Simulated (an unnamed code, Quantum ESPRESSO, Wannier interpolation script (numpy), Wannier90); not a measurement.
# MnPt: anomalous Hall and Nernst conductivities from Wannier functions, part 2 of 3

Aim: the intrinsic anomalous Hall and Nernst conductivities of MnPt, and how far they are converged.

Quantum ESPRESSO and Wannier90; PBEsol, plane waves, spinors with spin–orbit coupling; Wannier interpolation.

So far. Step 2 (Self-consistent run): The run ends ferromagnetic, in the typed pattern.

**6. Wannier90**

Level of this step: PBEsol plane-wave DFT on spinors with spin-orbit coupling, PseudoDojo norm-conserving fully relativistic potentials; Wannier functions (Wannier90).

The subspace is chosen for smoothness across the zone with the frozen states kept; with no localisation steps the functions are the projections of the trial orbitals on that subspace.

Input file w.win:

```
num_wann = 36
num_bands = 74
exclude_bands = 1-16
dis_win_max = 63.15
dis_froz_max = 22.37
dis_num_iter = 100
dis_conv_tol = 1e-7
dis_mix_ratio = 0.8
num_iter = 0
conv_tol = 1e-6
conv_window = 4
num_print_cycles = 50
guiding_centres = true
spinors = true
spn_formatted = true
write_u_matrices = true
begin projections
f=0.000000,0.000000,0.000000:s;p;d
f=0.500000,0.500000,0.500000:s;p;d
end projections
begin unit_cell_cart
ang
 2.83000000 0.00000000 0.00000000
 0.00000000 2.83000000 0.00000000
 0.00000000 0.00000000 3.66000000
end unit_cell_cart
begin atoms_frac
Mn 0.00000000 0.00000000 0.00000000
Pt 0.50000000 0.50000000 0.50000000
end atoms_frac
mp_grid = 5 5 4
begin kpoints
 0.0000000000 0.0000000000 0.0000000000
 0.0000000000 0.0000000000 0.2500000000
 0.0000000000 0.0000000000 0.5000000000
 ... (the rest of the uniform mesh)
end kpoints
```

Command:

```bash
OMP_NUM_THREADS=1 mpirun -n 2 wannier90.x w > wannier90.out
```

What it wrote:

```text
[excerpt: banners, tables of k-points and intermediate centres left out]
                                    SYSTEM
                                    ------
                              Lattice Vectors (Ang)
                    a_1     2.830000   0.000000   0.000000
                    a_2     0.000000   2.830000   0.000000
                    a_3     0.000000   0.000000   3.660000
                   Unit Cell Volume:      29.31257  (Ang^3)
                        Reciprocal-Space Vectors (Ang^-1)
                    b_1     2.220207   0.000000   0.000000
                    b_2     0.000000   2.220207   0.000000
                    b_3     0.000000   0.000000   1.716717
 *----------------------------------------------------------------------------*
 |   Site       Fractional Coordinate          Cartesian Coordinate (Ang)     |
 +----------------------------------------------------------------------------+
 | mn   1   0.00000   0.00000   0.00000   |    0.00000   0.00000   0.00000    |
 | pt   1   0.50000   0.50000   0.50000   |    1.41500   1.41500   1.83000    |
 *----------------------------------------------------------------------------*
                                ------------
                                K-POINT GRID
                                ------------
             Grid size =  5 x  5 x  4      Total points =  100
 *---------------------------------- MAIN ------------------------------------*
 |  Number of Wannier Functions               :                36             |
 |  Number of Objective Wannier Functions     :                36             |
 |  Number of input Bloch states              :                74             |
[... cut ...]
  WF centre and spread    4  ( -0.000000, -0.000000, -0.000000 )     1.80889848
  WF centre and spread    5  (  0.000000,  0.000000,  0.000000 )     1.62705031
  WF centre and spread    6  ( -0.000000, -0.000000, -0.000000 )     1.74434789
  WF centre and spread    7  ( -0.000000, -0.000000,  0.000000 )     1.62705031
  WF centre and spread    8  (  0.000000,  0.000000,  0.000000 )     1.74434789
  WF centre and spread    9  ( -0.000000, -0.000000, -0.000000 )     0.56709107
  WF centre and spread   10  (  0.000000,  0.000000, -0.000000 )     0.67294514
  WF centre and spread   11  ( -0.000000, -0.000000,  0.000000 )     0.56736718
  WF centre and spread   12  (  0.000000,  0.000000, -0.000000 )     0.62042449
  WF centre and spread   13  (  0.000000,  0.000000,  0.000000 )     0.56736718
  WF centre and spread   14  (  0.000000, -0.000000,  0.000000 )     0.62042449
  WF centre and spread   15  (  0.000000, -0.000000, -0.000000 )     0.56452145
  WF centre and spread   16  ( -0.000000,  0.000000, -0.000000 )     0.63997237
  WF centre and spread   17  ( -0.000000,  0.000000, -0.000000 )     0.57369282
  WF centre and spread   18  (  0.000000,  0.000000,  0.000000 )     0.63075241
  WF centre and spread   19  (  1.415000,  1.415000,  1.830000 )     1.90855663
  WF centre and spread   20  (  1.415000,  1.415000,  1.830000 )     1.88163899
  WF centre and spread   21  (  1.415000,  1.415000,  1.830000 )     2.08720282
  WF centre and spread   22  (  1.415000,  1.415000,  1.830000 )     2.06286876
  WF centre and spread   23  (  1.415000,  1.415000,  1.830000 )     1.96084311
  WF centre and spread   24  (  1.415000,  1.415000,  1.830000 )     1.95804611
  WF centre and spread   25  (  1.415000,  1.415000,  1.830000 )     1.96084311
  WF centre and spread   26  (  1.415000,  1.415000,  1.830000 )     1.95804611
  WF centre and spread   27  (  1.415000,  1.415000,  1.830000 )     0.86297865
  WF centre and spread   28  (  1.415000,  1.415000,  1.830000 )     0.85738112
  WF centre and spread   29  (  1.415000,  1.415000,  1.830000 )     0.84085007
  WF centre and spread   30  (  1.415000,  1.415000,  1.830000 )     0.82956747
  WF centre and spread   31  (  1.415000,  1.415000,  1.830000 )     0.84085007
  WF centre and spread   32  (  1.415000,  1.415000,  1.830000 )     0.82956747
  WF centre and spread   33  (  1.415000,  1.415000,  1.830000 )     0.82054457
  WF centre and spread   34  (  1.415000,  1.415000,  1.830000 )     0.82131050
  WF centre and spread   35  (  1.415000,  1.415000,  1.830000 )     0.85925497
  WF centre and spread   36  (  1.415000,  1.415000,  1.830000 )     0.85065541
  Sum of centres and spreads ( 25.470000, 25.470000, 32.940000 )    43.85280775
         Spreads (Ang^2)       Omega I      =    24.979300417
        ================       Omega D      =     0.000305470
                               Omega OD     =    18.873201859
    Final Spread (Ang^2)       Omega Total  =    43.852807747
 Writing checkpoint file w.chk... done
 *---------------------------------------------------------------------------*
 |                               PLOTTING                                    |
 *---------------------------------------------------------------------------*
 *===========================================================================*
 *===========================================================================*
 All done: wannier90 exiting
```

Numbers from this step:

| Property | Result |
| --- | --- |
| gauge-invariant spread | 24.98 Å² |
| diagonal spread | 3.05e-4 Å² |
| off-diagonal spread | 18.87 Å² |
| total spread | 43.85 Å² |

**7. Check of the interpolation**

Before any sum the model is held against the path.

Input file w.win:

```
(the same file with)
geninterp = true
```

Command:

```bash
OMP_NUM_THREADS=1 postw90.x w > geninterp.out
```

What it wrote:

```text
[excerpt: banners, tables of k-points and intermediate centres left out]
                                    SYSTEM
                                    ------
                              Lattice Vectors (Ang)
                    a_1     2.830000   0.000000   0.000000
                    a_2     0.000000   2.830000   0.000000
                    a_3     0.000000   0.000000   3.660000
                   Unit Cell Volume:      29.31257  (Ang^3)
                        Reciprocal-Space Vectors (Ang^-1)
                    b_1     2.220207   0.000000   0.000000
                    b_2     0.000000   2.220207   0.000000
                    b_3     0.000000   0.000000   1.716717
 *----------------------------------------------------------------------------*
 |   Site       Fractional Coordinate          Cartesian Coordinate (Ang)     |
 +----------------------------------------------------------------------------+
 | mn   1   0.00000   0.00000   0.00000   |    0.00000   0.00000   0.00000    |
 | pt   1   0.50000   0.50000   0.50000   |    1.41500   1.41500   1.83000    |
 *----------------------------------------------------------------------------*
 *-------------------------------- POSTW90 -----------------------------------*
 |  Number of Wannier Functions               :                36             |
 |  Number of electrons per state             :                 1             |
 |  Scissor shift applied to conduction bands :             0.000             |
 |  Number of valence bands                   :       not defined             |
 |  Fermi energy (eV)                         :             0.000             |
 |  Output verbosity (1=low, 5=high)          :                 1             |
 |  Timing Level (1=low, 5=high)              :                 1             |
[... cut ...]
 *----------------------------------------------------------------------------*
 *----------------------------------------------------------------------------*
 *------------------------Generic Band Interpolation--------------------------*
 |  Compute Properties at given k-points      :                 T             |
 |  Calculate band gradients                  :                 F             |
 |  Write data into a single file             :                 T             |
 *----------------------------------------------------------------------------*
 *---------------------------------- K-MESH ----------------------------------*
 +----------------------------------------------------------------------------+
 |                    Distance to Nearest-Neighbour Shells                    |
 |                    ------------------------------------                    |
 |          Shell             Distance (Ang^-1)          Multiplicity         |
 |          -----             -----------------          ------------         |
 +----------------------------------------------------------------------------+
 | The b-vectors are chosen automatically                                     |
 | The following shells are used:                       1,  2                 |
 +----------------------------------------------------------------------------+
 |                        Shell   # Nearest-Neighbours                        |
 |                        -----   --------------------                        |
 |                          1               2                                 |
 |                          2               4                                 |
 +----------------------------------------------------------------------------+
 | Completeness relation is fully satisfied [Eq. (B1), PRB 56, 12847 (1997)]  |
 +----------------------------------------------------------------------------+
 |                  b_k Vectors (Ang^-1) and Weights (Ang^2)                  |
 |                  ----------------------------------------                  |
 |            No.         b_k(x)      b_k(y)      b_k(z)        w_b           |
 |            ---        --------------------------------     --------        |
 +----------------------------------------------------------------------------+
 |                           b_k Directions (Ang^-1)                          |
 |                           -----------------------                          |
 |            No.           x           y           z                         |
 |            ---        --------------------------------                     |
 +----------------------------------------------------------------------------+
 Reading restart information from file w.chk :
 written on   at 19:47:59 ... done
 *---------------------------------------------------------------------------*
 |                      Generic Band Interpolation routines                  |
 *---------------------------------------------------------------------------*
 |                                All done.                                  |
 *---------------------------------------------------------------------------*
 *===========================================================================*
 *===========================================================================*
 All done: postw90 exiting
```

Wannier model against the run's bands. The electronic bands at the labelled points (eV, zero at the Fermi level; # counts the bands kept):

```tsv
point	#14	#15	#16	#17	#18	#19	#20	#21
Γ	-1.09	-0.35	-0.29	0.15	0.57	1.76	2.63	2.64
X	-1.68	-1.60	-1.43	-0.22	0.17	0.33	1.33	1.42
M	0.13	0.49	0.64	1.01	1.32	1.58	1.97	2.77
Γ	-1.09	-0.35	-0.29	0.15	0.57	1.76	2.63	2.64
Z	-1.86	-1.77	-1.69	-1.39	-0.87	-0.72	-0.22	1.43
R	-0.85	-0.61	-0.12	-0.12	-0.12	-0.03	0.91	0.94
```

The same for DFT:

```tsv
point	#14	#15	#16	#17	#18	#19	#20	#21
Γ	-1.09	-0.35	-0.29	0.15	0.57	1.76	2.63	2.64
X	-1.68	-1.60	-1.43	-0.21	0.17	0.28	1.33	1.42
M	0.14	0.49	0.64	0.92	1.33	1.58	1.85	2.78
Γ	-1.09	-0.35	-0.29	0.15	0.57	1.76	2.63	2.64
Z	-1.86	-1.77	-1.69	-1.39	-0.87	-0.72	-0.22	1.43
R	-0.91	-0.62	-0.15	-0.12	-0.12	-0.06	0.91	0.94
```

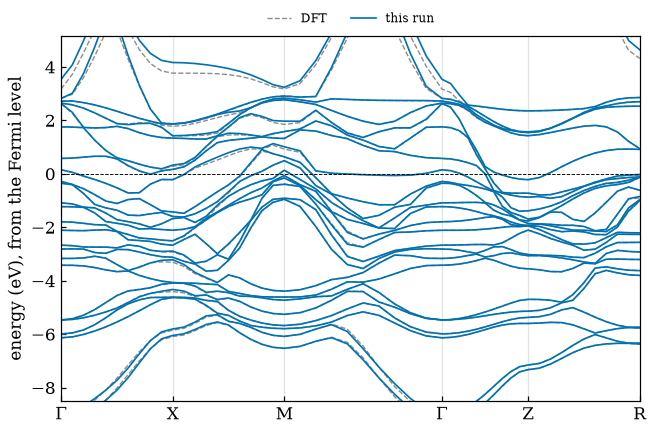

Electronic bands along the path; dashed: DFT.

Numbers from this step:

```
miss along the path near the Fermi energy, r.m.s.  : 0.0172 eV
miss along the path near the Fermi energy, largest : 0.1122 eV
```

**8. Hall conductivity by postw90**

postw90 sums the same curvature point by point at zero temperature, here on a coarse mesh as a check of size and sign.

Input file w.win:

```
(the same file with)
berry = true
berry_task = ahc
berry_kmesh = 15 15 12
fermi_energy_min = 18.3739
fermi_energy_max = 20.3739
fermi_energy_step = 0.1
```

Command:

```bash
OMP_NUM_THREADS=1 mpirun -n 2 postw90.x w > ahc.out
```

What it wrote:

```text
[excerpt: banners, tables of k-points and intermediate centres left out]
                                    SYSTEM
                                    ------
                              Lattice Vectors (Ang)
                    a_1     2.830000   0.000000   0.000000
                    a_2     0.000000   2.830000   0.000000
                    a_3     0.000000   0.000000   3.660000
                   Unit Cell Volume:      29.31257  (Ang^3)
                        Reciprocal-Space Vectors (Ang^-1)
                    b_1     2.220207   0.000000   0.000000
                    b_2     0.000000   2.220207   0.000000
                    b_3     0.000000   0.000000   1.716717
 *----------------------------------------------------------------------------*
 |   Site       Fractional Coordinate          Cartesian Coordinate (Ang)     |
 +----------------------------------------------------------------------------+
 | mn   1   0.00000   0.00000   0.00000   |    0.00000   0.00000   0.00000    |
 | pt   1   0.50000   0.50000   0.50000   |    1.41500   1.41500   1.83000    |
 *----------------------------------------------------------------------------*
 *-------------------------------- POSTW90 -----------------------------------*
 |  Number of Wannier Functions               :                36             |
 |  Number of electrons per state             :                 1             |
 |  Scissor shift applied to conduction bands :             0.000             |
 |  Number of valence bands                   :       not defined             |
 |  Fermi energy     :      21 steps from   18.374 to   20.374 eV             |
 |  Output verbosity (1=low, 5=high)          :                 1             |
 |  Timing Level (1=low, 5=high)              :                 1             |
[... cut ...]
 ==========    -0.0000    -0.0000  -749.2232
 Fermi energy (ev):   19.3739
  Points triggering refinement:    8( 0.30%)
 AHC (S/cm)       x          y          z
 ==========    -0.0000    -0.0000  -131.7521
 Fermi energy (ev):   19.4739
  Points triggering refinement:    8( 0.30%)
 AHC (S/cm)       x          y          z
 ==========     0.0000    -0.0000  -233.1627
 Fermi energy (ev):   19.5739
  Points triggering refinement:    8( 0.30%)
 AHC (S/cm)       x          y          z
 ==========    -0.0000    -0.0000  -934.2956
 Fermi energy (ev):   19.6739
  Points triggering refinement:    8( 0.30%)
 AHC (S/cm)       x          y          z
 ==========    -0.0000    -0.0000  -873.1891
 Fermi energy (ev):   19.7739
  Points triggering refinement:    0( 0.00%)
 AHC (S/cm)       x          y          z
 ==========    -0.0000     0.0000  -691.3997
 Fermi energy (ev):   19.8739
  Points triggering refinement:    0( 0.00%)
 AHC (S/cm)       x          y          z
 ==========    -0.0000    -0.0000  -652.5503
 Fermi energy (ev):   19.9739
  Points triggering refinement:    8( 0.30%)
 AHC (S/cm)       x          y          z
 ==========     0.0000    -0.0000 -1247.6028
 Fermi energy (ev):   20.0739
  Points triggering refinement:    8( 0.30%)
 AHC (S/cm)       x          y          z
 ==========    -0.0000     0.0000 -1384.0308
 Fermi energy (ev):   20.1739
  Points triggering refinement:    0( 0.00%)
 AHC (S/cm)       x          y          z
 ==========    -0.0000     0.0000  -758.2757
 Fermi energy (ev):   20.2739
  Points triggering refinement:    0( 0.00%)
 AHC (S/cm)       x          y          z
 ==========    -0.0000     0.0000  -636.2948
 Fermi energy (ev):   20.3739
  Points triggering refinement:   16( 0.59%)
 AHC (S/cm)       x          y          z
 ==========    -0.0000    -0.0000  -394.9675
 *===========================================================================*
 *===========================================================================*
 All done: postw90 exiting
```

T = 0 K, mesh [15, 15, 12]. The anomalous Hall conductivity, xy by shift of the Fermi energy, zero at the Fermi energy typed for the model:

```tsv
shift of the Fermi energy (eV)	anomalous Hall conductivity, xy (S/cm)
-1.000	-210
-0.900	-1336
-0.800	-2287
-0.700	21934
-0.600	-4373
-0.500	-3193
-0.400	-2711
-0.300	-1646
-0.200	-1100
-0.100	-749
0.000	-132
0.100	-233
0.200	-934
0.300	-873
0.400	-691
0.500	-653
0.600	-1248
0.700	-1384
0.800	-758
0.900	-636
1.000	-395
```

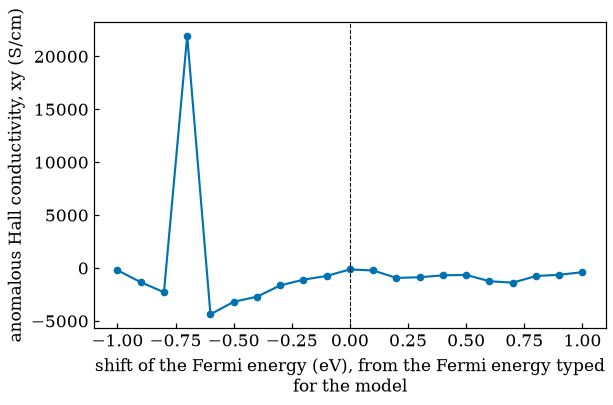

Anomalous Hall conductivity, xy against shift of the Fermi energy.

The scan is centred on the Fermi energy typed for the model. At zero temperature and on this coarse mesh it is a rough check: at zero shift it gives (0, 0, -132) S/cm, and the dense sum at 300 K, made further on, gives (0, 0, -627) at a Fermi energy moved by +31 meV. The two lie far apart, so the check confirms nothing.

[end of part 2 of 3]

[Logs and program files are shortened in this print: banners, set-up blocks, solver, clock and traceback lines can be left out without a mark of their own.]

[Logs are printed without paths, hosts, clocks, repeated set-up lines and the standing remarks that a program may print on its own settings, such as how far it seeks lower states.]

[Hosts, paths, dates, database ids (printed as entryN), source tags and the programs' standing remarks are cut or masked in the printed files.]

[Where a cell is said to come from a database of computed structures, the database is the Materials Project.]

[Lattice constants of own cells that a recipe calls measured were typed without a cited source.]

[This study's Quantum ESPRESSO runs used version 7.5.]
